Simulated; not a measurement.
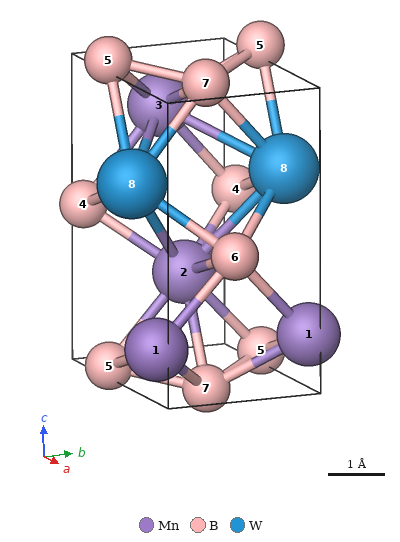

**Figure 1.** The input geometry (ball-and-stick view of the cell of the calculation, seen slightly off an axis; atoms are numbered from 1 in the order of the input). An atom can appear more than once, as a periodic image.

**Mn$_{3}$WB$_{4}$: single-point calculation (part 1 of 2)**

Mn$_{3}$WB$_{4}$ (Pm, 8 atoms in the cell), computed with DFT r2SCAN, scalar-relativistic, plane waves, PAW, spin-polarised.

The structure derives from a Materials Project entry. Figures and captions count atoms from 1; the log counts them from 0 in places.

Input file:
```yaml
crystal:
  lattice:
    - [4.2857531919, 0.0, 0.0]
    - [0.0, 2.99771369, 0.0]
    - [-0.0331305771, 0.0, 5.6512184626]
  atoms:
    - { symbol: Mn, position: [0.87657011, 0.0, 0.1734668], spin: 1.99 }
    - { symbol: Mn, position: [0.37524023, 0.5, 0.32211388], spin: 1.85 }
    - { symbol: Mn, position: [0.11857748, 0.5, 0.8268861], spin: 2.0 }
    - { symbol: B, position: [0.11844215, 0.0, 0.52682492], spin: -0.03 }
    - { symbol: B, position: [0.38150437, 0.0, 0.0403983], spin: -0.05 }
    - { symbol: B, position: [0.90300833, 0.5, 0.45764475], spin: -0.04 }
    - { symbol: B, position: [0.60257877, 0.5, 0.97742309], spin: -0.04 }
    - { symbol: W, position: [0.62407856, 0.0, 0.67524117], spin: 0.04 }
magnetization:
  spin_polarized: true
basis:
  ecutwfc: 500
  fft_grid_basis: typed
kpoints:
  mp_grid: { grid: [8, 12, 6] }
hamiltonian:
  xc: r2scan
  pseudopotentials: { kind: paw }
scf:
  occupations: { method: gaussian, width: 0.05 }
output:
  forces: true
  stress: true
  eigenvalues: true
  bader: true
  write_density: true
  volumetric_format: npy
  populations: true
```

Hardware: 2 threads of Arm Neoverse N1, 98 GiB of memory available, shared host.

Command:
```bash
dft run input.yaml --threads 2 --pin off --max-ram 4096MiB --backend cpu --events-out ev --progress --plain --runs-dir out
```

What the program printed:
```
Engine: dft, aarch64-unknown-linux-gnu
Pseudopotentials: kind: paw
Pseudopotential: Mn, paw, valence charge 15, recommended cutoff 500 eV (meta_gga), Mn.paw
Pseudopotential: B, paw, valence charge 3, recommended cutoff 500 eV (meta_gga), B.paw
Pseudopotential: W, paw, valence charge 14, recommended cutoff 500 eV (meta_gga), W.paw
Functional definition: r2SCAN
  parameter k0 = 0.174
  parameter k1 = 0.065
  parameter a1 = 4.9479
  exchange = r2scan_x(k0 = k0, k1 = k1, a1 = a1)
  correlation = r2scan_c
Crystal: 8 atoms, lattice volume = 72.604 Å³
Basis set: ecut = 500 eV, 1857 PW (Γ), exchange–correlation on 128×96×180 points (64 copies of the dense FFT grid, shifted against one another)
Bands: 47, of which v1, the nominal top of the filled ones, is band 36 counted from 1 (35 counted from 0)
Symmetry: 2 space group operations
Space group: Pm (ITA 6), of the structure as read, at distance tolerance 4.2e-5 Å
Magnetic group: BNS 6.18 (UNI 25), of the structure as read, at distance tolerance 4.2e-5 Å
k-points: 182 of 576 (time reversal used)
Non-local potential: Mn, projectors of the file, l = 0: 3, l = 1: 2, l = 2: 3, l = 3: 1
Non-local potential: B, projectors of the file, l = 0: 2, l = 1: 2, l = 2: 1
Non-local potential: W, projectors of the file, l = 0: 3, l = 1: 2, l = 2: 2, l = 3: 1
PAW form: soft (Blöchl's): semilocal exchange-correlation on the pseudo side does not see the compensation charge
PAW frozen core: Mn, regenerated for the run's functional (the file was generated under x = pbe(κ = 0.804, μ = 0.2195149727645171), c = pbe(β = 0.06672455060314922))
PAW frozen core: B, regenerated for the run's functional (the file was generated under x = pbe(κ = 0.804, μ = 0.2195149727645171), c = pbe(β = 0.06672455060314922))
PAW frozen core: W, regenerated for the run's functional (the file was generated under x = pbe(κ = 0.804, μ = 0.2195149727645171), c = pbe(β = 0.06672455060314922))
PAW one-centre angular grid: Mn, 590 points (default); XC on 160 Gauss nodes
PAW one-centre angular grid: B, 302 points (default); XC on 160 Gauss nodes
PAW one-centre angular grid: W, 590 points (default); XC on 160 Gauss nodes
Initial density: superposition of atomic densities (chi_scale 0.1, normalization cell, long waves kept (reshape's long-wave potential 0.02 eV rms))
Starting moments: Σ|m| = 6.04 μB on 8 of 8 sites
Initial wavefunctions: pseudopotential atomic-orbital guess
Functional: x = r2scan, c = r2scan; τ floored in thin density (d = 2e-4 eV/Å³)
SCF iter   1: F=—  HF=-22711.396772 eV  |F-HF|=—  |Δ(HF+E_count)|=         —  Δρ=4.81e-2 (↑3.70e-2 ↓4.81e-2)  dr2=8.09e0  dr2_τ=1.95e-1  dr2_m=4.09e-1  M=5.867 μB ∫|m|=6.357 μB  β_m=1.00  ethr=3.10e-3  ⟨swp⟩=6.1  Hψ=64325  notcnv=0  defer=5
Mixer restart at iter 1: flushing history
preconditioner: auto → Kerker (q_TF=auto, 2.718 Å⁻¹)  [metal: Δε(μ)=0.003 eV  Ē_g=8.076 eV  σ=0.050 eV  W_gap=0.03  n_scr=24 (ndim 8)  ℏωp=27.2 eV  f_vac=0.000  D(μ)=4.69/eV (n_scr^D=52)]
spin=Collinear: Kerker preconditioning applied to the charge; magnetization (m = ρ↑ − ρ↓) channel mixes plain (no charge-response kernel on spin).
SCF iter   2: F=—  HF=-22724.867882 eV  |F-HF|=—  |Δ(HF+E_count)|=    1.35e1  Δρ=2.90e-2 (↑2.87e-2 ↓2.90e-2)  dr2=5.73e0  dr2_τ=7.45e-3  dr2_m=7.14e-2  M=6.059 μB ∫|m|=6.773 μB  β_m=1.00  ethr=3.10e-3  ⟨swp⟩=3.1  Hψ=34496  notcnv=0  defer=1337  κ⁻¹=1.0e0(r=1)
SCF iter   3: F=—  HF=-22736.894029 eV  |F-HF|=—  |Δ(HF+E_count)|=    1.20e1  Δρ=1.87e-2 (↑1.87e-2 ↓1.75e-2)  dr2=2.91e0  dr2_τ=6.19e-3  dr2_m=4.84e-3  M=6.387 μB ∫|m|=7.304 μB  β_m=1.00  ethr=3.10e-3  ⟨swp⟩=3.1  Hψ=29205  notcnv=0  defer=1337  κ⁻¹=1.6e-1(r=2)
SCF iter   4: F=—  HF=-22736.546083 eV  |F-HF|=—  |Δ(HF+E_count)|=   3.48e-1  Δρ=8.42e-3 (↑8.42e-3 ↓8.13e-3)  dr2=3.23e-1  dr2_τ=4.16e-3  dr2_m=2.08e-3  M=6.816 μB ∫|m|=7.973 μB  β_m=1.00  ethr=3.10e-3  ⟨swp⟩=3.9  Hψ=35044  notcnv=0  defer=1166  κ⁻¹=2.6e-2(r=3)
SCF iter   5: F=—  HF=-22738.016905 eV  |F-HF|=—  |Δ(HF+E_count)|=    1.47e0  Δρ=7.97e-3 (↑6.11e-3 ↓7.97e-3)  dr2=1.24e-1  dr2_τ=1.78e-3  dr2_m=6.01e-3  M=6.874 μB ∫|m|=8.076 μB  β_m=1.00  ethr=4.54e-4  ⟨swp⟩=2.3  Hψ=23303  notcnv=0  defer=1154  κ⁻¹=6.5e-3(r=4)
SCF iter   6: F=—  HF=-22738.861722 eV  |F-HF|=—  |Δ(HF+E_count)|=         —  Δρ=7.73e-3 (↑7.73e-3 ↓7.41e-3)  dr2=1.74e-2  dr2_τ=6.71e-4  dr2_m=3.47e-2  M=7.056 μB ∫|m|=8.400 μB  β_m=1.00  ethr=1.74e-4  ⟨swp⟩=3.4  Hψ=35615  notcnv=0  defer=1154
Mixer restart at iter 6: flushing history
SCF iter   7: F=—  HF=-22738.909163 eV  |F-HF|=—  |Δ(HF+E_count)|=   4.74e-2  Δρ=3.25e-3 (↑2.64e-3 ↓3.25e-3)  dr2=1.36e-2  dr2_τ=1.27e-4  dr2_m=3.41e-3  M=7.097 μB ∫|m|=8.509 μB  β_m=1.00  ethr=2.45e-5  ⟨swp⟩=2.8  Hψ=34856  notcnv=0  defer=1108  κ⁻¹=1.0e0(r=1)
SCF iter   8: F=—  HF=-22738.968390 eV  |F-HF|=—  |Δ(HF+E_count)|=   5.92e-2  Δρ=1.84e-3 (↑1.55e-3 ↓1.84e-3)  dr2=8.66e-3  dr2_τ=3.05e-5  dr2_m=4.87e-4  M=7.128 μB ∫|m|=8.595 μB  β_m=1.00  ethr=1.92e-5  ⟨swp⟩=2.8  Hψ=30625  notcnv=0  defer=1111  κ⁻¹=3.4e-2(r=2)
SCF iter   9: F=—  HF=-22739.010600 eV  |F-HF|=—  |Δ(HF+E_count)|=   4.22e-2  Δρ=8.09e-4 (↑8.09e-4 ↓6.27e-4)  dr2=1.76e-3  dr2_τ=1.52e-5  dr2_m=1.33e-4  M=7.180 μB ∫|m|=8.714 μB  β_m=1.00  ethr=1.22e-5  ⟨swp⟩=2.1  Hψ=33568  notcnv=0  defer=1098  κ⁻¹=5.3e-3(r=3)
SCF iter  10: F=—  HF=-22739.012307 eV  |F-HF|=—  |Δ(HF+E_count)|=   1.71e-3  Δρ=3.73e-4 (↑3.73e-4 ↓3.56e-4)  dr2=3.96e-4  dr2_τ=5.17e-6  dr2_m=9.60e-6  M=7.182 μB ∫|m|=8.694 μB  β_m=1.00  ethr=2.48e-6  ⟨swp⟩=2.0  Hψ=30592  notcnv=0  defer=1095  κ⁻¹=1.7e-3(r=4)
SCF iter  11: F=—  HF=-22739.013365 eV  |F-HF|=—  |Δ(HF+E_count)|=   1.06e-3  Δρ=2.27e-4 (↑2.27e-4 ↓1.78e-4)  dr2=8.58e-5  dr2_τ=1.44e-6  dr2_m=4.96e-6  M=7.179 μB ∫|m|=8.690 μB  β_m=1.00  ethr=5.57e-7  ⟨swp⟩=2.0  Hψ=26318  notcnv=0  defer=1095  κ⁻¹=7.1e-4(r=5)
SCF iter  12: F=—  HF=-22739.013532 eV  |F-HF|=—  |Δ(HF+E_count)|=   1.67e-4  Δρ=1.14e-4 (↑1.07e-4 ↓1.14e-4)  dr2=3.66e-5  dr2_τ=3.06e-7  dr2_m=9.89e-7  M=7.176 μB ∫|m|=8.692 μB  β_m=1.00  ethr=1.21e-7  ⟨swp⟩=2.0  Hψ=30032  notcnv=0  defer=1095  κ⁻¹=3.6e-4(r=6)
SCF iter  13: F=—  HF=-22739.013552 eV  |F-HF|=—  |Δ(HF+E_count)|=   2.05e-5  Δρ=8.96e-5 (↑5.63e-5 ↓8.96e-5)  dr2=1.19e-5  dr2_τ=1.46e-7  dr2_m=1.60e-6  M=7.176 μB ∫|m|=8.695 μB  β_m=1.00  ethr=5.15e-8  ⟨swp⟩=2.0  Hψ=28729  notcnv=0  defer=1095  κ⁻¹=8.1e-5(r=7)
SCF iter  14: F=—  HF=-22739.013537 eV  |F-HF|=—  |Δ(HF+E_count)|=   1.47e-5  Δρ=3.68e-5 (↑3.24e-5 ↓3.68e-5)  dr2=1.31e-6  dr2_τ=3.89e-8  dr2_m=4.75e-7  M=7.176 μB ∫|m|=8.692 μB  β_m=1.00  ethr=1.68e-8  ⟨swp⟩=2.0  Hψ=30045  notcnv=0  defer=1095  κ⁻¹=1.8e-5(r=8)
SCF iter  15: F=—  HF=-22739.013553 eV  |F-HF|=—  |Δ(HF+E_count)|=   1.54e-5  Δρ=1.63e-5 (↑1.63e-5 ↓1.40e-5)  dr2=4.79e-7  dr2_τ=6.23e-9  dr2_m=2.17e-8  M=7.176 μB ∫|m|=8.691 μB  β_m=1.00  ethr=1.84e-9  ⟨swp⟩=2.0  Hψ=29868  notcnv=0  defer=1095  κ⁻¹=1.7e-5(r=8)
SCF iter  16: F=—  HF=-22739.013562 eV  |F-HF|=—  |Δ(HF+E_count)|=   9.13e-6  Δρ=1.10e-5 (↑1.10e-5 ↓1.02e-5)  dr2=2.20e-7  dr2_τ=2.56e-9  dr2_m=1.82e-8  M=7.176 μB ∫|m|=8.691 μB  β_m=1.00  ethr=6.75e-10  ⟨swp⟩=2.0  Hψ=30060  notcnv=0  defer=1095  κ⁻¹=6.5e-6(r=8)
SCF iter  17: F=—  HF=-22739.013564 eV  |F-HF|=—  |Δ(HF+E_count)|=   2.09e-6  Δρ=5.21e-6 (↑4.65e-6 ↓5.21e-6)  dr2=5.71e-8  dr2_τ=5.62e-10  dr2_m=2.98e-9  M=7.176 μB ∫|m|=8.691 μB  β_m=1.00  ethr=3.10e-10  ⟨swp⟩=2.0  Hψ=30064  notcnv=0  defer=1095  κ⁻¹=1.6e-5(r=8)
SCF iter  18: F=—  HF=-22739.013564 eV  |F-HF|=—  |Δ(HF+E_count)|=   4.15e-7  Δρ=3.04e-6 (↑3.04e-6 ↓3.02e-6)  dr2=1.61e-8  dr2_τ=3.79e-10  dr2_m=1.36e-9  M=7.175 μB ∫|m|=8.691 μB  β_m=1.00  ethr=8.05e-11  ⟨swp⟩=2.0  Hψ=30045  notcnv=0  defer=1095  κ⁻¹=2.3e-5(r=8)
SCF iter  19: F=—  HF=-22739.013564 eV  |F-HF|=—  |Δ(HF+E_count)|=   3.76e-7  Δρ=1.55e-6 (↑1.55e-6 ↓1.38e-6)  dr2=2.65e-9  dr2_τ=1.09e-10  dr2_m=5.10e-10  M=7.176 μB ∫|m|=8.691 μB  β_m=1.00  ethr=2.26e-11  ⟨swp⟩=2.0  Hψ=30063  notcnv=0  defer=1095  κ⁻¹=3.4e-5(r=8)
SCF iter  20: F=-22739.013564 eV  HF=-22739.013564 eV  |F-HF|=1.53e-9  |Δ(HF+E_count)|=   9.56e-8  Δρ=1.13e-6 (↑1.02e-6 ↓1.13e-6)  dr2=4.79e-9  dr2_τ=6.64e-11  dr2_m=8.28e-11  M=7.176 μB ∫|m|=8.691 μB  ethr=3.73e-12  ⟨swp⟩=10.5  Hψ=67639  notcnv=0
SCF 1 converged in 20 iterations: F = -22739.013564 eV  dr2 = 4.79e-9
  greatest PAW one-centre occupation: 1.002 electrons in one spin orbital (limit 2), on the Mn atom at site 2 (counted from 0), in its partial waves of l = 1
```

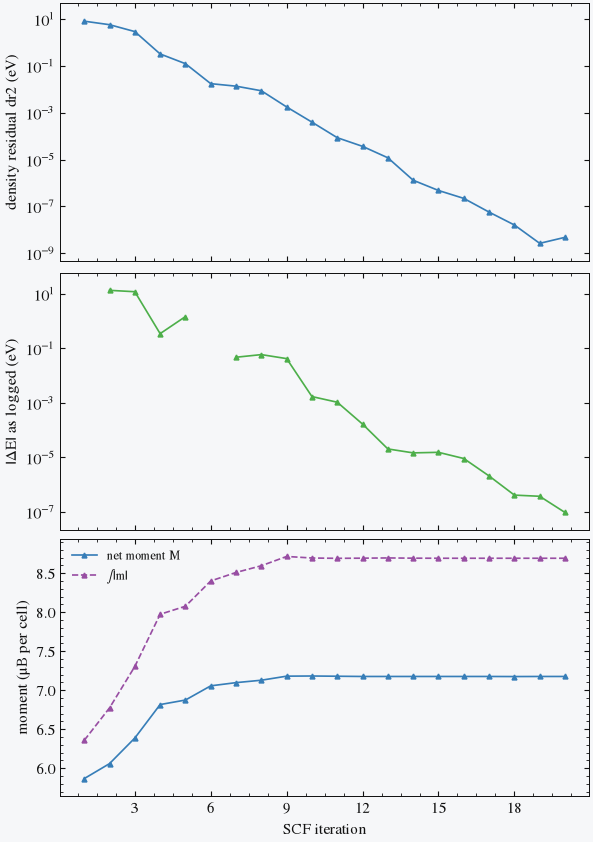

**Figure 2.** Convergence of the self-consistent field: density residual dr2, size of the energy change and magnetic moment against the SCF iteration. The residual falls almost steadily, with no more than small rises. The net moment goes from 5.9 to 7.2 μB per cell.

Timing: the run behind this (8 atoms in its input) took 13 min of wall time on 2 threads of Arm Neoverse N1. The machine was shared, so the time is rough. The program was a development build.
